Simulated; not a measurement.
# Si: geometry relaxation (part 1 of 3)

Si (Cmce, 4 atoms in the cell), computed with DFT PBE, scalar-relativistic, plane waves, PAW, no spin polarisation.

The structure was made by swapping elements on the sites of another compound; it need not be a known phase. It belongs to a series of runs on one base structure; here: P -> Si on all its sites, cell and atoms relaxed.

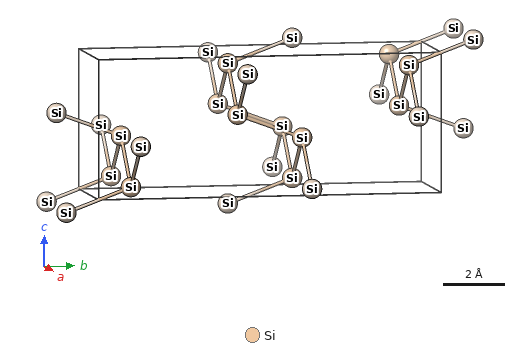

**Figure 1.** The starting structure (ball-and-stick view of the cell 2 times as large as that of the calculation, set on its symmetry axes, seen slightly off an axis; neighbours outside the cell are drawn fainter). Near neighbours in the crystal (not all of them lie inside the picture): Si has 3 Si at 2.28 to 2.32 Å.

Input file:
```yaml
crystal:
  lattice:
    - [1.6952225429, -5.7791013668, 0.0]
    - [1.6952225429, 5.7791013668, 0.0]
    - [0.0, 0.0, 4.6679333696]
  atoms:
    - { symbol: Si, position: [0.0940707805, 0.9059292195, 0.9137202417] }
    - { symbol: Si, position: [0.5940707805, 0.4059292195, 0.5862797583] }
    - { symbol: Si, position: [0.9059292195, 0.0940707805, 0.0862797583] }
    - { symbol: Si, position: [0.4059292195, 0.5940707805, 0.4137202417] }
basis:
  ecutwfc: 420
kpoints:
  mp_grid: { grid: [6, 6, 4] }
hamiltonian:
  xc: pbe
scf:
  occupations: { method: gaussian, width: 0.1 }
output:
  forces: true
  stress: true
  eigenvalues: true
relax:
  adjacent_minimum: "off"
  f_tol: 0.05
  max_steps: 60
  cell: { stress_tol: 0.5 }
```

Launch command:
```bash
dft run input.yaml --threads 1 --pin off --max-ram 2560MiB --backend cpu --events-out ev --progress --plain --runs-dir out
```

What the program printed:
```
Engine: dft, aarch64-unknown-linux-gnu
Pseudopotentials: kind: paw
Pseudopotential: Si, paw, valence charge 4, recommended cutoff 420 eV (normal), Si.paw
Functional definition: PBE
  parameter kappa = 0.804
  parameter beta = 0.06672455060314922
  exchange = pbe_x(kappa = kappa, mu = beta*pi^2/3)
  correlation = pbe_c(beta = beta)
Crystal: 4 atoms, lattice volume = 91.462 Å³
Basis set: ecut = 420 eV, 1785 PW (Γ), exchange–correlation on 90×90×64 points (8 copies of the dense FFT grid, shifted against one another)
Bands: 12, of which v1, the nominal top of the filled ones, is band 8 counted from 1 (7 counted from 0)
Symmetry: 8 space group operations
Space group: Cmce (ITA 64), of the structure as read, at distance tolerance 4.5e-5 Å
k-points: 39 of 144
Non-local potential: Si, projectors of the file, l = 0: 2, l = 1: 2, l = 2: 2
PAW form: soft (Blöchl's): semilocal exchange-correlation on the pseudo side does not see the compensation charge
PAW one-centre angular grid: Si, 110 points (default); XC on 64 Gauss nodes
Initial density: superposition of atomic densities (neutral atoms: chi_scale 0, normalization atom), corrected by the library's trained network
Initial wavefunctions: pseudopotential atomic-orbital guess
Functional: x = pbe(κ = 0.804, μ = 0.2195149727645171), c = pbe(β = 0.06672455060314922)
SCF iter   1: F=—  HF=-2539.490815 eV  |F-HF|=—  |Δ(HF+E_count)|=         —  Δρ=3.70e-3  dr2=2.92e-2  ethr=1.77e-3  ⟨swp⟩=5.9  Hψ=3331  notcnv=0
preconditioner: auto → Kerker (q_TF=auto, 2.040 Å⁻¹)  [metal: Δε(μ)=0.030 eV  Ē_g=6.895 eV  σ=0.100 eV  W_gap=0.17  n_scr=12 (ndim 8)  ℏωp=15.5 eV  f_vac=0.000  D(μ)=2.66/eV (n_scr^D=14)]
SCF iter   2: F=—  HF=-2539.487978 eV  |F-HF|=—  |Δ(HF+E_count)|=   2.84e-3  Δρ=2.24e-3  dr2=1.25e-2  ethr=1.82e-4  ⟨swp⟩=1.0  Hψ=780  notcnv=0
SCF iter   3: F=—  HF=-2539.485387 eV  |F-HF|=—  |Δ(HF+E_count)|=   2.59e-3  Δρ=4.78e-4  dr2=3.15e-4  ethr=7.83e-5  ⟨swp⟩=2.2  Hψ=645  notcnv=0
SCF iter   4: F=—  HF=-2539.485471 eV  |F-HF|=—  |Δ(HF+E_count)|=   8.36e-5  Δρ=1.36e-4  dr2=6.21e-5  ethr=1.97e-6  ⟨swp⟩=2.3  Hψ=733  notcnv=0
SCF iter   5: F=—  HF=-2539.485499 eV  |F-HF|=—  |Δ(HF+E_count)|=   2.81e-5  Δρ=4.60e-5  dr2=3.84e-6  ethr=3.88e-7  ⟨swp⟩=2.6  Hψ=711  notcnv=0
SCF iter   6: F=—  HF=-2539.485499 eV  |F-HF|=—  |Δ(HF+E_count)|=   3.05e-7  Δρ=7.40e-6  dr2=1.18e-7  ethr=2.40e-8  ⟨swp⟩=2.2  Hψ=675  notcnv=0
SCF iter   7: F=-2539.485499 eV  HF=-2539.485499 eV  |F-HF|=2.03e-9  |Δ(HF+E_count)|=   1.97e-8  Δρ=1.70e-6  dr2=2.79e-9  ethr=6.25e-10  ⟨swp⟩=6.1  Hψ=2413  notcnv=0
SCF 1 converged in 7 iterations: F = -2539.485499 eV  dr2 = 2.79e-9
  greatest PAW one-centre occupation: 0.684 electrons in one spin orbital (limit 2), on the Si atom at site 3 (counted from 0), in its partial waves of l = 0
relax step   1: F+E_penalty+E_count = -2539.48549932 eV  Δ(F+E_penalty+E_count) = +0.000e0 eV  max|allowed force component| = 8.305e-1 eV/Å  Δτ_max = 0.0000 Å  P = +3.753 GPa  Ω = 91.462 Å³  (7 SCF iters, dr2 threshold 1.00e-7 eV, accepted)
Crystal: 4 atoms, lattice volume = 89.702 Å³
Basis set: ecut = 420 eV, 1749 PW (Γ), exchange–correlation on 90×90×64 points (8 copies of the dense FFT grid, shifted against one another)
Initial density: handed on by an earlier stage of this run
Initial wavefunctions: those handed on with the density
iter 1 solved again at ethr=1.89e-4 eV; its pass at ethr=3.10e-3 eV (dr2=3.03e-2 eV) is discarded
SCF iter   1: F=—  HF=-2539.790620 eV  |F-HF|=—  |Δ(HF+E_count)|=         —  Δρ=5.52e-3  dr2=3.08e-2  ethr=1.89e-4  ⟨swp⟩=1.0  Hψ=3916  notcnv=0
preconditioner: auto → Kerker (q_TF=auto, 2.047 Å⁻¹)  [metal: Δε(μ)=0.051 eV  Ē_g=6.808 eV  σ=0.100 eV  W_gap=0.27  n_scr=12 (ndim 8)  ℏωp=15.7 eV  f_vac=0.000  D(μ)=3.29/eV (n_scr^D=26)]
SCF iter   2: F=—  HF=-2539.785875 eV  |F-HF|=—  |Δ(HF+E_count)|=   4.75e-3  Δρ=3.21e-3  dr2=1.02e-2  ethr=1.89e-4  ⟨swp⟩=1.0  Hψ=468  notcnv=0
SCF iter   3: F=—  HF=-2539.784030 eV  |F-HF|=—  |Δ(HF+E_count)|=   1.84e-3  Δρ=3.72e-4  dr2=1.11e-4  ethr=6.35e-5  ⟨swp⟩=2.2  Hψ=784  notcnv=0
SCF iter   4: F=—  HF=-2539.784058 eV  |F-HF|=—  |Δ(HF+E_count)|=   2.75e-5  Δρ=6.20e-5  dr2=6.57e-6  ethr=6.94e-7  ⟨swp⟩=2.0  Hψ=747  notcnv=0
SCF iter   5: F=—  HF=-2539.784060 eV  |F-HF|=—  |Δ(HF+E_count)|=   2.00e-6  Δρ=1.85e-5  dr2=4.68e-7  ethr=2.50e-9  ⟨swp⟩=7.5  Hψ=2808  notcnv=0
SCF iter   6: F=-2539.784060 eV  HF=-2539.784060 eV  |F-HF|=1.59e-9  |Δ(HF+E_count)|=   1.84e-7  Δρ=2.98e-6  dr2=1.21e-8  ethr=2.50e-9  ⟨swp⟩=4.3  Hψ=1655  notcnv=0
SCF 2 converged in 6 iterations: F = -2539.784060 eV  dr2 = 1.21e-8
[... from here on the iterations of each SCF are left out, up to the last one ...]
relax step   2: F+E_penalty+E_count = -2539.78405994 eV  Δ(F+E_penalty+E_count) = -2.986e-1 eV  max|allowed force component| = 2.095e-1 eV/Å  Δτ_max = 0.0632 Å  P = +0.541 GPa  Ω = 89.702 Å³  energy of the carried Pulay correction = +1.967e-4 eV  (6 SCF iters, dr2 threshold 4.00e-7 eV, accepted)
Crystal: 4 atoms, lattice volume = 86.759 Å³
Basis set: ecut = 420 eV, 1697 PW (Γ), exchange–correlation on 90×90×64 points (8 copies of the dense FFT grid, shifted against one another)
preconditioner: auto → Kerker (q_TF=auto, 2.058 Å⁻¹)  [metal: Δε(μ)=0.023 eV  Ē_g=6.837 eV  σ=0.100 eV  W_gap=0.13  n_scr=12 (ndim 8)  ℏωp=15.9 eV  f_vac=0.000  D(μ)=2.95/eV (n_scr^D=22)]
SCF 3 converged in 6 iterations: F = -2540.025773 eV  dr2 = 8.14e-9
relax step   3: F+E_penalty+E_count = -2540.02577338 eV  Δ(F+E_penalty+E_count) = -2.417e-1 eV  max|allowed force component| = 3.872e-1 eV/Å  Δτ_max = 0.0626 Å  P = -1.226 GPa  Ω = 86.759 Å³  energy of the carried Pulay correction = +5.342e-4 eV  (6 SCF iters, dr2 threshold 4.00e-7 eV, accepted)
Crystal: 4 atoms, lattice volume = 81.556 Å³
Basis set: ecut = 420 eV, 1621 PW (Γ), exchange–correlation on 90×90×64 points (8 copies of the dense FFT grid, shifted against one another)
preconditioner: auto → Kerker (q_TF=auto, 2.080 Å⁻¹)  [metal: Δε(μ)=0.013 eV  Ē_g=6.945 eV  σ=0.100 eV  W_gap=0.07  n_scr=12 (ndim 8)  ℏωp=16.4 eV  f_vac=0.000  D(μ)=3.56/eV (n_scr^D=26)]
SCF 4 converged in 5 iterations: F = -2540.268537 eV  dr2 = 2.18e-7
relax step   4: F+E_penalty+E_count = -2540.26853725 eV  Δ(F+E_penalty+E_count) = -2.428e-1 eV  max|allowed force component| = 7.451e-1 eV/Å  Δτ_max = 0.0779 Å  P = -1.826 GPa  Ω = 81.556 Å³  energy of the carried Pulay correction = +1.159e-3 eV  (5 SCF iters, dr2 threshold 4.00e-7 eV, accepted)
Crystal: 4 atoms, lattice volume = 75.646 Å³
Basis set: ecut = 420 eV, 1479 PW (Γ), exchange–correlation on 90×90×64 points (8 copies of the dense FFT grid, shifted against one another)
preconditioner: auto → Kerker (q_TF=auto, 2.106 Å⁻¹)  [metal: Δε(μ)=0.024 eV  Ē_g=7.135 eV  σ=0.100 eV  W_gap=0.14  n_scr=12 (ndim 8)  ℏωp=17.1 eV  f_vac=0.000  D(μ)=3.94/eV (n_scr^D=40)]
SCF 5 converged in 5 iterations: F = -2540.548274 eV  dr2 = 2.21e-7
relax step   5: F+E_penalty+E_count = -2540.54827364 eV  Δ(F+E_penalty+E_count) = -2.797e-1 eV  max|allowed force component| = 9.984e-1 eV/Å  Δτ_max = 0.0903 Å  P = -1.584 GPa  Ω = 75.646 Å³  energy of the carried Pulay correction = +1.916e-3 eV  (5 SCF iters, dr2 threshold 4.00e-7 eV, accepted)
Crystal: 4 atoms, lattice volume = 71.650 Å³
Basis set: ecut = 420 eV, 1399 PW (Γ), exchange–correlation on 90×90×64 points (8 copies of the dense FFT grid, shifted against one another)
preconditioner: auto → Kerker (q_TF=auto, 2.125 Å⁻¹)  [metal: Δε(μ)=0.030 eV  Ē_g=7.296 eV  σ=0.100 eV  W_gap=0.17  n_scr=12 (ndim 8)  ℏωp=17.5 eV  f_vac=0.000  D(μ)=2.13/eV (n_scr^D=12)]
SCF 6 converged in 6 iterations: F = -2540.888978 eV  dr2 = 1.47e-8
relax step   6: F+E_penalty+E_count = -2540.88897799 eV  Δ(F+E_penalty+E_count) = -3.407e-1 eV  max|allowed force component| = 2.538e-1 eV/Å  Δτ_max = 0.1941 Å  P = -2.337 GPa  Ω = 71.650 Å³  energy of the carried Pulay correction = +2.460e-3 eV  (6 SCF iters, dr2 threshold 4.00e-7 eV, accepted)
Crystal: 4 atoms, lattice volume = 65.174 Å³
Basis set: ecut = 420 eV, 1273 PW (Γ), exchange–correlation on 90×90×64 points (8 copies of the dense FFT grid, shifted against one another)
preconditioner: auto → Kerker (q_TF=auto, 2.159 Å⁻¹)  [metal: Δε(μ)=0.041 eV  Ē_g=7.712 eV  σ=0.100 eV  W_gap=0.23  n_scr=12 (ndim 8)  ℏωp=18.4 eV  f_vac=0.000  D(μ)=1.36/eV (n_scr^D=8)]
SCF 7 converged in 5 iterations: F = -2541.045480 eV  dr2 = 3.81e-7
relax step   7: F+E_penalty+E_count = -2541.04548009 eV  Δ(F+E_penalty+E_count) = -1.565e-1 eV  max|allowed force component| = 1.140e-1 eV/Å  Δτ_max = 0.0786 Å  P = +2.389 GPa  Ω = 65.174 Å³  energy of the carried Pulay correction = +3.399e-3 eV  (5 SCF iters, dr2 threshold 4.00e-7 eV, accepted)
Crystal: 4 atoms, lattice volume = 65.568 Å³
Basis set: ecut = 420 eV, 1293 PW (Γ), exchange–correlation on 90×90×64 points (8 copies of the dense FFT grid, shifted against one another)
preconditioner: auto → none  [metal: Δε(μ)=0.029 eV  Ē_g=7.541 eV  σ=0.100 eV  W_gap=0.16  n_scr=8 (ndim 8)  ℏωp=18.3 eV  f_vac=0.000  D(μ)=2.36/eV (n_scr^D=20)]
SCF 8 converged in 6 iterations: F = -2540.967228 eV  dr2 = 2.07e-8
relax step   8: F+E_penalty+E_count = -2540.96722820 eV  Δ(F+E_penalty+E_count) = +7.825e-2 eV  max|allowed force component| = 9.563e-1 eV/Å  Δτ_max = 0.1775 Å  P = -1.353 GPa  Ω = 65.568 Å³  energy of the carried Pulay correction = +3.340e-3 eV  (6 SCF iters, dr2 threshold 4.00e-7 eV, rejected (line search))
Crystal: 4 atoms, lattice volume = 65.831 Å³
Basis set: ecut = 420 eV, 1305 PW (Γ), exchange–correlation on 90×90×64 points (8 copies of the dense FFT grid, shifted against one another)
preconditioner: auto → Kerker (q_TF=auto, 2.155 Å⁻¹)  [metal: Δε(μ)=0.052 eV  Ē_g=7.607 eV  σ=0.100 eV  W_gap=0.29  n_scr=12 (ndim 8)  ℏωp=18.3 eV  f_vac=0.000  D(μ)=1.60/eV (n_scr^D=8)]
SCF 9 converged in 7 iterations: F = -2541.091382 eV  dr2 = 1.03e-10
relax step   9: F+E_penalty+E_count = -2541.09138239 eV  Δ(F+E_penalty+E_count) = -4.590e-2 eV  max|allowed force component| = 5.842e-2 eV/Å  Δτ_max = 0.0554 Å  P = -0.360 GPa  Ω = 65.831 Å³  energy of the carried Pulay correction = +3.300e-3 eV  (7 SCF iters, accepted)
Crystal: 4 atoms, lattice volume = 64.954 Å³
Basis set: ecut = 420 eV, 1265 PW (Γ), exchange–correlation on 90×90×64 points (8 copies of the dense FFT grid, shifted against one another)
preconditioner: auto → none  [insulator: Δε(μ)=0.119 eV  Ē_g=7.647 eV  σ=0.100 eV  W_gap=0.59  n_scr=8 (ndim 8)  ℏωp=18.4 eV  f_vac=0.000  D(μ)=2.18/eV (n_scr^D=20)  ε∞_Penn≈6.8]
SCF 10 converged in 5 iterations: F = -2541.121871 eV  dr2 = 1.07e-7
relax step  10: F+E_penalty+E_count = -2541.12187054 eV  Δ(F+E_penalty+E_count) = -3.049e-2 eV  max|allowed force component| = 1.417e-1 eV/Å  Δτ_max = 0.0203 Å  P = +0.319 GPa  Ω = 64.954 Å³  energy of the carried Pulay correction = +3.432e-3 eV  (5 SCF iters, dr2 threshold 4.00e-7 eV, accepted)
Crystal: 4 atoms, lattice volume = 64.135 Å³
Basis set: ecut = 420 eV, 1241 PW (Γ), exchange–correlation on 90×90×64 points (8 copies of the dense FFT grid, shifted against one another)
preconditioner: auto → none  [metal: Δε(μ)=0.037 eV  Ē_g=7.767 eV  σ=0.100 eV  W_gap=0.20  n_scr=8 (ndim 8)  ℏωp=18.5 eV  f_vac=0.000  D(μ)=1.87/eV (n_scr^D=12)]
SCF 11 converged in 5 iterations: F = -2541.275003 eV  dr2 = 1.38e-7
relax step  11: F+E_penalty+E_count = -2541.27500330 eV  Δ(F+E_penalty+E_count) = -1.531e-1 eV  max|allowed force component| = 2.125e-1 eV/Å  Δτ_max = 0.0376 Å  P = +0.965 GPa  Ω = 64.135 Å³  energy of the carried Pulay correction = +3.557e-3 eV  (5 SCF iters, dr2 threshold 4.00e-7 eV, accepted)
Crystal: 4 atoms, lattice volume = 63.098 Å³
Basis set: ecut = 420 eV, 1203 PW (Γ), exchange–correlation on 90×90×64 points (8 copies of the dense FFT grid, shifted against one another)
preconditioner: auto → none  [metal: Δε(μ)=0.066 eV  Ē_g=7.857 eV  σ=0.100 eV  W_gap=0.36  n_scr=8 (ndim 8)  ℏωp=18.7 eV  f_vac=0.000  D(μ)=1.41/eV (n_scr^D=8)]
SCF 12 converged in 6 iterations: F = -2541.300675 eV  dr2 = 3.75e-8
relax step  12: F+E_penalty+E_count = -2541.30067476 eV  Δ(F+E_penalty+E_count) = -2.567e-2 eV  max|allowed force component| = 2.502e-1 eV/Å  Δτ_max = 0.0109 Å  P = +0.987 GPa  Ω = 63.098 Å³  energy of the carried Pulay correction = +3.717e-3 eV  (6 SCF iters, dr2 threshold 4.00e-7 eV, accepted)
Crystal: 4 atoms, lattice volume = 66.078 Å³
preconditioner: auto → none  [metal: Δε(μ)=0.096 eV  Ē_g=7.752 eV  σ=0.100 eV  W_gap=0.47  n_scr=8 (ndim 8)  ℏωp=18.3 eV  f_vac=0.000  D(μ)=1.85/eV (n_scr^D=12)]
SCF 13 converged in 5 iterations: F = -2541.402540 eV  dr2 = 7.74e-8
relax step  13: F+E_penalty+E_count = -2541.40253979 eV  Δ(F+E_penalty+E_count) = -1.019e-1 eV  max|allowed force component| = 2.035e-1 eV/Å  Δτ_max = 0.1205 Å  P = -0.395 GPa  Ω = 66.078 Å³  energy of the carried Pulay correction = +3.263e-3 eV  (5 SCF iters, dr2 threshold 4.00e-7 eV, accepted)
Crystal: 4 atoms, lattice volume = 68.105 Å³
Basis set: ecut = 420 eV, 1331 PW (Γ), exchange–correlation on 90×90×64 points (8 copies of the dense FFT grid, shifted against one another)
preconditioner: auto → none  [metal: Δε(μ)=0.107 eV  Ē_g=7.710 eV  σ=0.100 eV  W_gap=0.50  n_scr=8 (ndim 8)  ℏωp=18.0 eV  f_vac=0.000  D(μ)=1.51/eV (n_scr^D=8)]
SCF 14 converged in 6 iterations: F = -2541.484876 eV  dr2 = 5.37e-10
relax step  14: F+E_penalty+E_count = -2541.48487605 eV  Δ(F+E_penalty+E_count) = -8.234e-2 eV  max|allowed force component| = 5.301e-3 eV/Å  Δτ_max = 0.1267 Å  P = -0.752 GPa  Ω = 68.105 Å³  energy of the carried Pulay correction = +2.964e-3 eV  (6 SCF iters, dr2 threshold 4.00e-7 eV, accepted)
Crystal: 4 atoms, lattice volume = 68.688 Å³
Basis set: ecut = 420 eV, 1347 PW (Γ), exchange–correlation on 90×90×64 points (8 copies of the dense FFT grid, shifted against one another)
preconditioner: auto → none  [metal: Δε(μ)=0.047 eV  Ē_g=7.727 eV  σ=0.100 eV  W_gap=0.25  n_scr=8 (ndim 8)  ℏωp=17.9 eV  f_vac=0.000  D(μ)=2.49/eV (n_scr^D=20)]
SCF 15 converged in 6 iterations: F = -2541.591107 eV  dr2 = 9.50e-9
relax step  15: F+E_penalty+E_count = -2541.59110685 eV  Δ(F+E_penalty+E_count) = -1.062e-1 eV  max|allowed force component| = 1.629e-1 eV/Å  Δτ_max = 0.1125 Å  P = -0.674 GPa  Ω = 68.688 Å³  energy of the carried Pulay correction = +2.880e-3 eV  (6 SCF iters, dr2 threshold 4.00e-7 eV, accepted)
Crystal: 4 atoms, lattice volume = 68.767 Å³
Basis set: ecut = 420 eV, 1359 PW (Γ), exchange–correlation on 90×90×64 points (8 copies of the dense FFT grid, shifted against one another)
preconditioner: auto → none  [metal: Δε(μ)=0.083 eV  Ē_g=7.755 eV  σ=0.100 eV  W_gap=0.44  n_scr=8 (ndim 8)  ℏωp=17.9 eV  f_vac=0.000  D(μ)=1.33/eV (n_scr^D=8)]
SCF 16 converged in 5 iterations: F = -2541.717399 eV  dr2 = 5.90e-8
relax step  16: F+E_penalty+E_count = -2541.71739938 eV  Δ(F+E_penalty+E_count) = -1.263e-1 eV  max|allowed force component| = 2.112e-1 eV/Å  Δτ_max = 0.0934 Å  P = -0.234 GPa  Ω = 68.767 Å³  energy of the carried Pulay correction = +2.868e-3 eV  (5 SCF iters, dr2 threshold 4.00e-7 eV, accepted)
Crystal: 4 atoms, lattice volume = 68.547 Å³
Basis set: ecut = 420 eV, 1339 PW (Γ), exchange–correlation on 90×90×64 points (8 copies of the dense FFT grid, shifted against one another)
preconditioner: auto → none  [metal: Δε(μ)=0.028 eV  Ē_g=7.733 eV  σ=0.100 eV  W_gap=0.16  n_scr=8 (ndim 8)  ℏωp=17.9 eV  f_vac=0.000  D(μ)=2.04/eV (n_scr^D=16)]
SCF 17 converged in 5 iterations: F = -2541.743074 eV  dr2 = 1.49e-8
relax step  17: F+E_penalty+E_count = -2541.74307449 eV  Δ(F+E_penalty+E_count) = -2.568e-2 eV  max|allowed force component| = 1.373e-1 eV/Å  Δτ_max = 0.0307 Å  P = -0.590 GPa  Ω = 68.547 Å³  energy of the carried Pulay correction = +2.900e-3 eV  (5 SCF iters, dr2 threshold 4.00e-7 eV, accepted)
Crystal: 4 atoms, lattice volume = 62.522 Å³
Basis set: ecut = 420 eV, 1225 PW (Γ), exchange–correlation on 90×90×64 points (8 copies of the dense FFT grid, shifted against one another)
preconditioner: auto → none  [metal: Δε(μ)=0.042 eV  Ē_g=8.129 eV  σ=0.100 eV  W_gap=0.23  n_scr=8 (ndim 8)  ℏωp=18.8 eV  f_vac=0.000  D(μ)=1.47/eV (n_scr^D=8)]
SCF 18 converged in 6 iterations: F = -2541.462981 eV  dr2 = 3.72e-9
relax step  18: F+E_penalty+E_count = -2541.46298130 eV  Δ(F+E_penalty+E_count) = +2.801e-1 eV  max|allowed force component| = 4.282e-1 eV/Å  Δτ_max = 0.1864 Å  P = +8.669 GPa  Ω = 62.522 Å³  energy of the carried Pulay correction = +3.807e-3 eV  (6 SCF iters, dr2 threshold 4.00e-7 eV, rejected (line search))
Crystal: 4 atoms, lattice volume = 67.140 Å³
Basis set: ecut = 420 eV, 1323 PW (Γ), exchange–correlation on 90×90×64 points (8 copies of the dense FFT grid, shifted against one another)
preconditioner: auto → none  [metal: Δε(μ)=0.004 eV  Ē_g=7.804 eV  σ=0.100 eV  W_gap=0.02  n_scr=8 (ndim 8)  ℏωp=18.1 eV  f_vac=0.000  D(μ)=1.87/eV (n_scr^D=8)]
SCF 19 converged in 7 iterations: F = -2541.744796 eV  dr2 = 9.25e-12
relax step  19: F+E_penalty+E_count = -2541.74479626 eV  Δ(F+E_penalty+E_count) = -1.722e-3 eV  max|allowed force component| = 9.648e-2 eV/Å  Δτ_max = 0.0487 Å  P = +0.651 GPa  Ω = 67.140 Å³  energy of the carried Pulay correction = +3.106e-3 eV  (7 SCF iters, accepted)
Crystal: 4 atoms, lattice volume = 67.614 Å³
preconditioner: auto → none  [metal: Δε(μ)=0.094 eV  Ē_g=7.772 eV  σ=0.100 eV  W_gap=0.49  n_scr=8 (ndim 8)  ℏωp=18.1 eV  f_vac=0.000  D(μ)=1.47/eV (n_scr^D=8)]
SCF 20 converged in 5 iterations: F = -2541.757167 eV  dr2 = 2.72e-9
relax step  20: F+E_penalty+E_count = -2541.75716663 eV  Δ(F+E_penalty+E_count) = -1.237e-2 eV  max|allowed force component| = 9.606e-3 eV/Å  Δτ_max = 0.0374 Å  P = -0.024 GPa  Ω = 67.614 Å³  energy of the carried Pulay correction = +3.036e-3 eV  (5 SCF iters, dr2 threshold 4.00e-7 eV, accepted)
Basis set: ecut = 420 eV, 1339 PW (Γ), exchange–correlation on 64×64×50 points (8 copies of the dense FFT grid, shifted against one another)
Initial wavefunctions: pseudopotential atomic-orbital guess (no wavefunctions were taken with the density)
preconditioner: auto → none  [metal: Δε(μ)=0.095 eV  Ē_g=7.768 eV  σ=0.100 eV  W_gap=0.50  n_scr=8 (ndim 8)  ℏωp=18.1 eV  f_vac=0.000  D(μ)=1.45/eV (n_scr^D=8)]
SCF 21 converged in 5 iterations: F = -2541.808679 eV  dr2 = 1.85e-10
```

The PBE cell relaxation behind this (4 atoms in its input) took 54 s of wall time on one thread of Arm Neoverse V2, with a peak memory of 0.37 GiB. The host was shared with other jobs. The program was a development build.
